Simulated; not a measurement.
# BeH3+ (singlet): B2PLYP, RKS PBE0, RPA-PBE over a scan of the scale of all distances, cc-pVTZ

How well do these functionals follow the top wave-function level for BeH3+ (singlet) over a scan of the scale of all distances?

Computed with an electronic-structure code, Gaussian basis. Level: cc-pVTZ, all electrons in the functionals, frozen cores in the correlation of double hybrids and RPA.

Plan: B2PLYP, RKS PBE0, RPA-PBE, at 0.897; 1.000; 1.115; 1.322; 1.520; 1.761; 2.026; 2.416 (not every functional at every point).

23 further runs of the same task are left out: 10 for a known fault of the program, 10 that didn't finish, 3 set aside as unsound or not needed. Runs told in other sessions of the task aren't counted.

### 1 The system

The geometry derives from a PBE0/def2-TZVP stationary point (not a proven minimum). All distances are scaled together.

4 atoms, charge 1, spin multiplicity 1.

Atoms are counted from 1 here; the program's logs count them from 0.

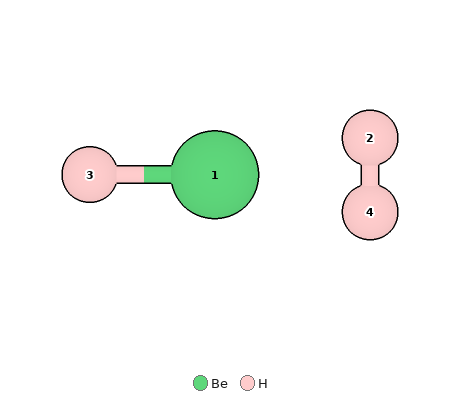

The geometry (beryllium green, hydrogen pink); atoms are numbered from 1 in the order of the file.

As a file:

```
Be    0.0000    0.0000    0.1639
H     0.0000    0.3904   -1.4723
H     0.0000    0.0000    1.4795
H     0.0000   -0.3904   -1.4723
```

No dispersion term is added.

The geometry shown and the zero of energy belong to the point 1.000. The yardstick, FCI, and other wave-function levels (R restricted, U unrestricted, valence and pair active spaces) come from earlier runs.

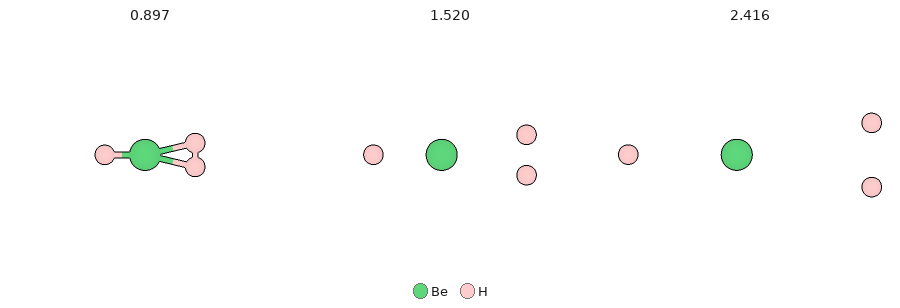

Three points of the scan; sticks are drawn by distance.

### 2 B2PLYP, 0.897

in.yaml reads:

```yaml
crystal:
  periodic: [false, false, false]
  atoms:
    - {symbol: Be, position_ang: [0.000000, 0.000000, 0.146980]}
    - {symbol: H, position_ang: [0.000000, 0.350157, -1.320623]}
    - {symbol: H, position_ang: [0.000000, 0.000000, 1.327071]}
    - {symbol: H, position_ang: [0.000000, -0.350157, -1.320623]}
basis:
  gaussian: {orbitals: cc-pVTZ}
total_charge: 1
hamiltonian: {xc: {name: B2PLYP}}
correlation: {electrons: outside_noble_gas}
```

The run is started by

```
> dft run in.yaml --threads 1 --pin off --events-out ev --progress --plain --max-ram 2393MiB
```

Log:

```text
Functional definition: B2PLYP
  name "B2PLYP"
  cite "Grimme, J. Chem. Phys. 124, 034108 (2006) doi:10.1063/1.2148954"
  cite "Becke, Phys. Rev. A 38, 3098 (1988) doi:10.1103/PhysRevA.38.3098"
  cite "Lee, Yang & Parr, Phys. Rev. B 37, 785 (1988) doi:10.1103/PhysRevB.37.785"
  parameter a = 0.53
  parameter c = 0.27
  exchange = (1 - a)*b88_x + a*exact_x
  correlation = (1 - c)*lyp_c + c*(mp2_os + mp2_ss)
386 factors; integrals over basis functions are off by at most 2.0e-3 eV
mean field evaluation 1: about -438.0615 eV, gradient 9.2e0 eV
mean field evaluation 2: about -438.0594 eV, gradient 9.2e0 eV
mean field evaluation 4: about -438.3044 eV, gradient 2.2e-1 eV
mean field evaluation 8: about -438.3046 eV, gradient 7.6e-5 eV
mean field -438.30458043 eV, -16.1073962371 hartree, gradient 8.7e-6 eV, S^2 0.000000; 0 other end points of the search recorded, 0 dependent functions left out
1 core orbitals not correlated: weight in the atoms' cores, before any rotation towards them, 1.000 or more for the frozen orbitals, at most 0.000 for the correlated occupied ones
reference -438.30468312 eV, -16.1074000112 hartree; 2, 2 occupied and 69, 69 virtual orbitals, 386 factors
second order -2.05656946 eV of doubles, -0.00000000 eV of singles
Total energy: -438.85995688 eV, -16.1278059452 hartree
```

Wall time 0.79 s (1 thread of Arm Neoverse V1, shared host).

### 3 B2PLYP, 1.000

in.yaml reads:

```yaml
crystal:
  periodic: [false, false, false]
  atoms:
    - {symbol: Be, position_ang: [0.000000, 0.000000, 0.163857]}
    - {symbol: H, position_ang: [0.000000, 0.390364, -1.472267]}
    - {symbol: H, position_ang: [0.000000, 0.000000, 1.479455]}
    - {symbol: H, position_ang: [0.000000, -0.390364, -1.472267]}
basis:
  gaussian: {orbitals: cc-pVTZ}
total_charge: 1
hamiltonian: {xc: {name: B2PLYP}}
correlation: {electrons: outside_noble_gas}
```

Launched as before.

Log, shortened:

```text
Functional definition: B2PLYP
  name "B2PLYP"
  cite "Grimme, J. Chem. Phys. 124, 034108 (2006) doi:10.1063/1.2148954"
  cite "Becke, Phys. Rev. A 38, 3098 (1988) doi:10.1103/PhysRevA.38.3098"
  cite "Lee, Yang & Parr, Phys. Rev. B 37, 785 (1988) doi:10.1103/PhysRevB.37.785"
[...]
396 factors; integrals over basis functions are off by at most 1.3e-3 eV
[...]
mean field -438.60775787 eV, -16.1185378026 hartree, gradient 1.5e-6 eV, S^2 0.000000; 0 other end points of the search recorded, 0 dependent functions left out
1 core orbitals not correlated: weight in the atoms' cores, before any rotation towards them, 1.000 or more for the frozen orbitals, at most 0.000 for the correlated occupied ones
reference -438.60786693 eV, -16.1185418107 hartree; 2, 2 occupied and 69, 69 virtual orbitals, 396 factors
second order -2.08142172 eV of doubles, -0.00000000 eV of singles
Total energy: -439.16985080 eV, -16.1391943368 hartree
```

Run time: 0.75 s. Hardware: 1 thread of Arm Neoverse V1, shared host.

### 4 B2PLYP, 1.115

in.yaml reads:

```yaml
crystal:
  periodic: [false, false, false]
  atoms:
    - {symbol: Be, position_ang: [0.000000, 0.000000, 0.182701]}
    - {symbol: H, position_ang: [0.000000, 0.435256, -1.641577]}
    - {symbol: H, position_ang: [0.000000, 0.000000, 1.649593]}
    - {symbol: H, position_ang: [0.000000, -0.435256, -1.641577]}
basis:
  gaussian: {orbitals: cc-pVTZ}
total_charge: 1
hamiltonian: {xc: {name: B2PLYP}}
correlation: {electrons: outside_noble_gas}
```

Launched as before.

Log, shortened:

```text
Functional definition: B2PLYP
  name "B2PLYP"
  cite "Grimme, J. Chem. Phys. 124, 034108 (2006) doi:10.1063/1.2148954"
  cite "Becke, Phys. Rev. A 38, 3098 (1988) doi:10.1103/PhysRevA.38.3098"
  cite "Lee, Yang & Parr, Phys. Rev. B 37, 785 (1988) doi:10.1103/PhysRevB.37.785"
[...]
395 factors; integrals over basis functions are off by at most 1.6e-3 eV
[...]
mean field -438.19421862 eV, -16.1033405156 hartree, gradient 7.2e-7 eV, S^2 0.000000; 0 other end points of the search recorded, 0 dependent functions left out
1 core orbitals not correlated: weight in the atoms' cores, before any rotation towards them, 1.000 or more for the frozen orbitals, at most 0.000 for the correlated occupied ones
reference -438.19433776 eV, -16.1033448940 hartree; 2, 2 occupied and 69, 69 virtual orbitals, 395 factors
second order -2.13138321 eV of doubles, -0.00000000 eV of singles
Total energy: -438.76981123 eV, -16.1244931539 hartree
```

Run time: 0.78 s. Hardware: 1 thread of Arm Neoverse V1, shared host.

From 1.000: +38.6 kJ/mol.

### 5 B2PLYP, 1.322

in.yaml reads:

```yaml
crystal:
  periodic: [false, false, false]
  atoms:
    - {symbol: Be, position_ang: [0.000000, 0.000000, 0.216619]}
    - {symbol: H, position_ang: [0.000000, 0.516061, -1.946337]}
    - {symbol: H, position_ang: [0.000000, 0.000000, 1.955840]}
    - {symbol: H, position_ang: [0.000000, -0.516061, -1.946337]}
basis:
  gaussian: {orbitals: cc-pVTZ}
total_charge: 1
hamiltonian: {xc: {name: B2PLYP}}
correlation: {electrons: outside_noble_gas}
```

Same command.

Log, shortened:

```text
Functional definition: B2PLYP
  name "B2PLYP"
  cite "Grimme, J. Chem. Phys. 124, 034108 (2006) doi:10.1063/1.2148954"
  cite "Becke, Phys. Rev. A 38, 3098 (1988) doi:10.1103/PhysRevA.38.3098"
  cite "Lee, Yang & Parr, Phys. Rev. B 37, 785 (1988) doi:10.1103/PhysRevB.37.785"
[...]
399 factors; integrals over basis functions are off by at most 1.4e-3 eV
[...]
mean field -436.57314385 eV, -16.0437671167 hartree, gradient 1.7e-6 eV, S^2 0.000000; 0 other end points of the search recorded, 0 dependent functions left out
1 core orbitals not correlated: weight in the atoms' cores, before any rotation towards them, 1.000 or more for the frozen orbitals, at most 0.000 for the correlated occupied ones
reference -436.57327535 eV, -16.0437719492 hartree; 2, 2 occupied and 69, 69 virtual orbitals, 399 factors
second order -2.28861978 eV of doubles, -0.00000000 eV of singles
Total energy: -437.19120269 eV, -16.0664803601 hartree
```

It took 0.7 s on 1 thread of Arm Neoverse V1, shared host.

From 1.000: +190.9 kJ/mol.

### 6 B2PLYP, 1.520

in.yaml reads:

```yaml
crystal:
  periodic: [false, false, false]
  atoms:
    - {symbol: Be, position_ang: [0.000000, 0.000000, 0.249063]}
    - {symbol: H, position_ang: [0.000000, 0.593353, -2.237846]}
    - {symbol: H, position_ang: [0.000000, 0.000000, 2.248772]}
    - {symbol: H, position_ang: [0.000000, -0.593353, -2.237846]}
basis:
  gaussian: {orbitals: cc-pVTZ}
total_charge: 1
magnetization: {spin_polarized: true, initial_magnetization: 0}
hamiltonian: {xc: {name: B2PLYP}}
correlation: {electrons: outside_noble_gas}
```

Same command.

Log, shortened:

```text
Functional definition: B2PLYP
  name "B2PLYP"
  cite "Grimme, J. Chem. Phys. 124, 034108 (2006) doi:10.1063/1.2148954"
  cite "Becke, Phys. Rev. A 38, 3098 (1988) doi:10.1103/PhysRevA.38.3098"
  cite "Lee, Yang & Parr, Phys. Rev. B 37, 785 (1988) doi:10.1103/PhysRevB.37.785"
[...]
395 factors; integrals over basis functions are off by at most 1.3e-3 eV
[...]
mean field -434.76688930 eV, -15.9773884861 hartree, gradient 1.4e-6 eV, S^2 0.195807; 3 other end points of the search recorded, 0 dependent functions left out
1 core orbitals not correlated: weight in the atoms' cores, before any rotation towards them, 1.000 or more for the frozen orbitals, at most 0.000 for the correlated occupied ones
reference -434.76703731 eV, -15.9773939254 hartree; 2, 2 occupied and 69, 69 virtual orbitals, 395 factors
second order -2.19454202 eV of doubles, -0.00000000 eV of singles
Total energy: -435.35956366 eV, -15.9991688670 hartree
```

Run time: 2 s. Hardware: 1 thread of Arm Neoverse V1, shared host.

From the report: ⟨S²⟩ of the determinant 0.196 (pure singlet: 0.00).

From 1.000: +367.6 kJ/mol.

### 7 B2PLYP, 1.761

in.yaml reads:

```yaml
crystal:
  periodic: [false, false, false]
  atoms:
    - {symbol: Be, position_ang: [0.000000, 0.000000, 0.288553]}
    - {symbol: H, position_ang: [0.000000, 0.687431, -2.592662]}
    - {symbol: H, position_ang: [0.000000, 0.000000, 2.605321]}
    - {symbol: H, position_ang: [0.000000, -0.687431, -2.592662]}
basis:
  gaussian: {orbitals: cc-pVTZ}
total_charge: 1
magnetization: {spin_polarized: true, initial_magnetization: 0}
hamiltonian: {xc: {name: B2PLYP}}
correlation: {electrons: outside_noble_gas}
```

Same command.

Log, shortened:

```text
Functional definition: B2PLYP
  name "B2PLYP"
  cite "Grimme, J. Chem. Phys. 124, 034108 (2006) doi:10.1063/1.2148954"
  cite "Becke, Phys. Rev. A 38, 3098 (1988) doi:10.1103/PhysRevA.38.3098"
  cite "Lee, Yang & Parr, Phys. Rev. B 37, 785 (1988) doi:10.1103/PhysRevB.37.785"
[...]
385 factors; integrals over basis functions are off by at most 1.4e-3 eV
[...]
mean field -433.04429622 eV, -15.9140843580 hartree, gradient 2.4e-6 eV, S^2 0.642513; 4 other end points of the search recorded, 0 dependent functions left out
1 core orbitals not correlated: weight in the atoms' cores, before any rotation towards them, 1.000 or more for the frozen orbitals, at most 0.000 for the correlated occupied ones
reference -433.04445481 eV, -15.9140901863 hartree; 2, 2 occupied and 69, 69 virtual orbitals, 385 factors
second order -1.73978087 eV of doubles, -0.00000000 eV of singles
Total energy: -433.51419565 eV, -15.9313528436 hartree
```

Run time: 2.7 s. Hardware: 1 thread of Arm Neoverse V1, shared host.

From the report: ⟨S²⟩ of the determinant 0.643 (pure singlet: 0.00). The determinant of B2PLYP (⟨S²⟩ 0.64) is far from a pure spin state, so its energy mixes those of several spin states; that is harmless only where they are near-degenerate.

From 1.000: +545.7 kJ/mol.

### 8 B2PLYP, 2.026

in.yaml reads:

```yaml
crystal:
  periodic: [false, false, false]
  atoms:
    - {symbol: Be, position_ang: [0.000000, 0.000000, 0.331975]}
    - {symbol: H, position_ang: [0.000000, 0.790877, -2.982813]}
    - {symbol: H, position_ang: [0.000000, 0.000000, 2.997376]}
    - {symbol: H, position_ang: [0.000000, -0.790877, -2.982813]}
basis:
  gaussian: {orbitals: cc-pVTZ}
total_charge: 1
magnetization: {spin_polarized: true, initial_magnetization: 0}
hamiltonian: {xc: {name: B2PLYP}}
correlation: {electrons: outside_noble_gas}
```

The command is unchanged.

Log, shortened:

```text
Functional definition: B2PLYP
  name "B2PLYP"
  cite "Grimme, J. Chem. Phys. 124, 034108 (2006) doi:10.1063/1.2148954"
  cite "Becke, Phys. Rev. A 38, 3098 (1988) doi:10.1103/PhysRevA.38.3098"
  cite "Lee, Yang & Parr, Phys. Rev. B 37, 785 (1988) doi:10.1103/PhysRevB.37.785"
[...]
385 factors; integrals over basis functions are off by at most 1.3e-3 eV
[...]
mean field -431.79910423 eV, -15.8683243965 hartree, gradient 2.0e-6 eV, S^2 1.204393; 9 other end points of the search recorded, 0 dependent functions left out
1 core orbitals not correlated: weight in the atoms' cores, before any rotation towards them, 1.000 or more for the frozen orbitals, at most 0.000 for the correlated occupied ones
reference -431.79926968 eV, -15.8683304767 hartree; 2, 2 occupied and 69, 69 virtual orbitals, 385 factors
second order -0.90488285 eV of doubles, -0.00000000 eV of singles
Total energy: -432.04358805 eV, -15.8773090111 hartree
```

Wall time 3.5 s (1 thread of Arm Neoverse V1, shared host).

From the report: ⟨S²⟩ of the determinant 1.204 (pure singlet: 0.00). The determinant of B2PLYP (⟨S²⟩ 1.20) is far from a pure spin state, so its energy mixes those of several spin states; that is harmless only where they are near-degenerate.

From 1.000: +687.6 kJ/mol.

### 9 B2PLYP, 2.416

in.yaml reads:

```yaml
crystal:
  periodic: [false, false, false]
  atoms:
    - {symbol: Be, position_ang: [0.000000, 0.000000, 0.395879]}
    - {symbol: H, position_ang: [0.000000, 0.943119, -3.556997]}
    - {symbol: H, position_ang: [0.000000, 0.000000, 3.574364]}
    - {symbol: H, position_ang: [0.000000, -0.943119, -3.556997]}
basis:
  gaussian: {orbitals: cc-pVTZ}
total_charge: 1
magnetization: {spin_polarized: true, initial_magnetization: 0}
hamiltonian: {xc: {name: B2PLYP}}
correlation: {electrons: outside_noble_gas}
```

The command is unchanged.

Log, shortened:

```text
Functional definition: B2PLYP
  name "B2PLYP"
  cite "Grimme, J. Chem. Phys. 124, 034108 (2006) doi:10.1063/1.2148954"
  cite "Becke, Phys. Rev. A 38, 3098 (1988) doi:10.1103/PhysRevA.38.3098"
  cite "Lee, Yang & Parr, Phys. Rev. B 37, 785 (1988) doi:10.1103/PhysRevB.37.785"
[...]
377 factors; integrals over basis functions are off by at most 1.8e-3 eV
[...]
mean field -430.91360696 eV, -15.8357829722 hartree, gradient 1.5e-6 eV, S^2 1.679075; 7 other end points of the search recorded, 0 dependent functions left out
1 core orbitals not correlated: weight in the atoms' cores, before any rotation towards them, 1.000 or more for the frozen orbitals, at most 0.000 for the correlated occupied ones
reference -430.91378253 eV, -15.8357894242 hartree; 2, 2 occupied and 69, 69 virtual orbitals, 377 factors
second order -0.28881124 eV of doubles, -0.00000000 eV of singles
Total energy: -430.99176157 eV, -15.8386551008 hartree
```

Run time: 3.6 s. Hardware: 1 thread of Arm Neoverse V1, shared host.

From the report: ⟨S²⟩ of the determinant 1.679 (pure singlet: 0.00). The determinant of B2PLYP (⟨S²⟩ 1.68) is far from a pure spin state, so its energy mixes those of several spin states; that is harmless only where they are near-degenerate.

From 1.000: +789.1 kJ/mol.

### 10 RKS PBE0, 1.520

in.yaml reads:

```yaml
crystal:
  periodic: [false, false, false]
  atoms:
    - {symbol: Be, position_ang: [0.000000, 0.000000, 0.249063]}
    - {symbol: H, position_ang: [0.000000, 0.593353, -2.237846]}
    - {symbol: H, position_ang: [0.000000, 0.000000, 2.248772]}
    - {symbol: H, position_ang: [0.000000, -0.593353, -2.237846]}
basis:
  gaussian: {orbitals: cc-pVTZ}
total_charge: 1
hamiltonian: {xc: {name: PBE0}}
```

The command is unchanged.

Log:

```text
Functional definition: PBE0
  name "PBE0"
  cite "Adamo & Barone, J. Chem. Phys. 110, 6158 (1999) doi:10.1063/1.478522"
  cite "Perdew, Burke & Ernzerhof, Phys. Rev. Lett. 77, 3865 (1996) doi:10.1103/PhysRevLett.77.3865"
  parent pbe
  parameter a = 0.25
  parameter kappa = 0.804
  parameter beta = 0.06672455060314922
  exchange = (1 - a)*pbe_x(kappa = kappa, mu = beta*pi^2/3) + a*exact_x
  correlation = pbe_c(beta = beta)
342 factors; their error is unknown
mean field evaluation 1: about -434.6113 eV, gradient 9.7e0 eV
mean field evaluation 2: about -434.6163 eV, gradient 8.5e0 eV
mean field evaluation 4: about -435.2091 eV, gradient 1.3e-1 eV
mean field evaluation 8: about -435.1952 eV, gradient 3.0e-2 eV
mean field -435.19516986 eV, -15.9931275066 hartree, gradient 4.4e-6 eV, S^2 0.000000; 0 other end points of the search recorded, 0 dependent functions left out
reference -435.19520024 eV, -15.9931286231 hartree; 3, 3 occupied and 69, 69 virtual orbitals, 342 factors
Total energy: -435.19520024 eV, -15.9931286231 hartree
```

Wall time 0.48 s (1 thread of Arm Neoverse V1, shared host).

### 11 RKS PBE0, 1.761

in.yaml reads:

```yaml
crystal:
  periodic: [false, false, false]
  atoms:
    - {symbol: Be, position_ang: [0.000000, 0.000000, 0.288553]}
    - {symbol: H, position_ang: [0.000000, 0.687431, -2.592662]}
    - {symbol: H, position_ang: [0.000000, 0.000000, 2.605321]}
    - {symbol: H, position_ang: [0.000000, -0.687431, -2.592662]}
basis:
  gaussian: {orbitals: cc-pVTZ}
total_charge: 1
hamiltonian: {xc: {name: PBE0}}
```

The command is unchanged.

Log:

```text
Functional definition: PBE0
  name "PBE0"
  cite "Adamo & Barone, J. Chem. Phys. 110, 6158 (1999) doi:10.1063/1.478522"
  cite "Perdew, Burke & Ernzerhof, Phys. Rev. Lett. 77, 3865 (1996) doi:10.1103/PhysRevLett.77.3865"
  parent pbe
  parameter a = 0.25
  parameter kappa = 0.804
  parameter beta = 0.06672455060314922
  exchange = (1 - a)*pbe_x(kappa = kappa, mu = beta*pi^2/3) + a*exact_x
  correlation = pbe_c(beta = beta)
342 factors; their error is unknown
mean field evaluation 1: about -432.5429 eV, gradient 9.4e0 eV
mean field evaluation 2: about -431.9267 eV, gradient 1.1e1 eV
mean field evaluation 4: about -433.2096 eV, gradient 2.7e-1 eV
mean field evaluation 8: about -433.1952 eV, gradient 1.5e-3 eV
mean field -433.19523742 eV, -15.9196313451 hartree, gradient 2.1e-5 eV, S^2 0.000000; 0 other end points of the search recorded, 0 dependent functions left out
reference -433.19527091 eV, -15.9196325756 hartree; 3, 3 occupied and 69, 69 virtual orbitals, 342 factors
Total energy: -433.19527091 eV, -15.9196325756 hartree
```

Run time: 0.45 s. Hardware: 1 thread of Arm Neoverse V1, shared host.

### 12 RKS PBE0, 2.026

in.yaml reads:

```yaml
crystal:
  periodic: [false, false, false]
  atoms:
    - {symbol: Be, position_ang: [0.000000, 0.000000, 0.331975]}
    - {symbol: H, position_ang: [0.000000, 0.790877, -2.982813]}
    - {symbol: H, position_ang: [0.000000, 0.000000, 2.997376]}
    - {symbol: H, position_ang: [0.000000, -0.790877, -2.982813]}
basis:
  gaussian: {orbitals: cc-pVTZ}
total_charge: 1
hamiltonian: {xc: {name: PBE0}}
```

The command is unchanged.

Log:

```text
Functional definition: PBE0
  name "PBE0"
  cite "Adamo & Barone, J. Chem. Phys. 110, 6158 (1999) doi:10.1063/1.478522"
  cite "Perdew, Burke & Ernzerhof, Phys. Rev. Lett. 77, 3865 (1996) doi:10.1103/PhysRevLett.77.3865"
  parent pbe
  parameter a = 0.25
  parameter kappa = 0.804
  parameter beta = 0.06672455060314922
  exchange = (1 - a)*pbe_x(kappa = kappa, mu = beta*pi^2/3) + a*exact_x
  correlation = pbe_c(beta = beta)
342 factors; their error is unknown
mean field evaluation 1: about -430.7199 eV, gradient 8.7e0 eV
mean field evaluation 2: about -429.4298 eV, gradient 1.2e1 eV
mean field evaluation 4: about -431.3546 eV, gradient 1.2e0 eV
mean field evaluation 8: about -431.3518 eV, gradient 2.9e-2 eV
mean field -431.35179772 eV, -15.8518861856 hartree, gradient 2.9e-5 eV, S^2 0.000000; 0 other end points of the search recorded, 0 dependent functions left out
reference -431.35183254 eV, -15.8518874649 hartree; 3, 3 occupied and 69, 69 virtual orbitals, 342 factors
Total energy: -431.35183254 eV, -15.8518874649 hartree
```

Wall time 0.45 s (1 thread of Arm Neoverse V1, shared host).

### 13 RKS PBE0, 2.416

in.yaml reads:

```yaml
crystal:
  periodic: [false, false, false]
  atoms:
    - {symbol: Be, position_ang: [0.000000, 0.000000, 0.395879]}
    - {symbol: H, position_ang: [0.000000, 0.943119, -3.556997]}
    - {symbol: H, position_ang: [0.000000, 0.000000, 3.574364]}
    - {symbol: H, position_ang: [0.000000, -0.943119, -3.556997]}
basis:
  gaussian: {orbitals: cc-pVTZ}
total_charge: 1
hamiltonian: {xc: {name: PBE0}}
```

Same command.

Log:

```text
Functional definition: PBE0
  name "PBE0"
  cite "Adamo & Barone, J. Chem. Phys. 110, 6158 (1999) doi:10.1063/1.478522"
  cite "Perdew, Burke & Ernzerhof, Phys. Rev. Lett. 77, 3865 (1996) doi:10.1103/PhysRevLett.77.3865"
  parent pbe
  parameter a = 0.25
  parameter kappa = 0.804
  parameter beta = 0.06672455060314922
  exchange = (1 - a)*pbe_x(kappa = kappa, mu = beta*pi^2/3) + a*exact_x
  correlation = pbe_c(beta = beta)
342 factors; their error is unknown
mean field evaluation 1: about -428.9447 eV, gradient 6.6e0 eV
mean field evaluation 2: about -427.4809 eV, gradient 1.1e1 eV
mean field evaluation 4: about -428.9590 eV, gradient 6.9e0 eV
mean field evaluation 8: about -429.3783 eV, gradient 1.1e-1 eV
mean field evaluation 16: about -429.3628 eV, gradient 9.5e-3 eV
mean field -429.36282537 eV, -15.7787927998 hartree, gradient 1.2e-5 eV, S^2 0.000000; 0 other end points of the search recorded, 0 dependent functions left out
reference -429.36286102 eV, -15.7787941099 hartree; 3, 3 occupied and 69, 69 virtual orbitals, 342 factors
Total energy: -429.36286102 eV, -15.7787941099 hartree
```

Run time: 0.54 s. Hardware: 1 thread of Arm Neoverse V1, shared host.

(Continued in part 2 of 2.)
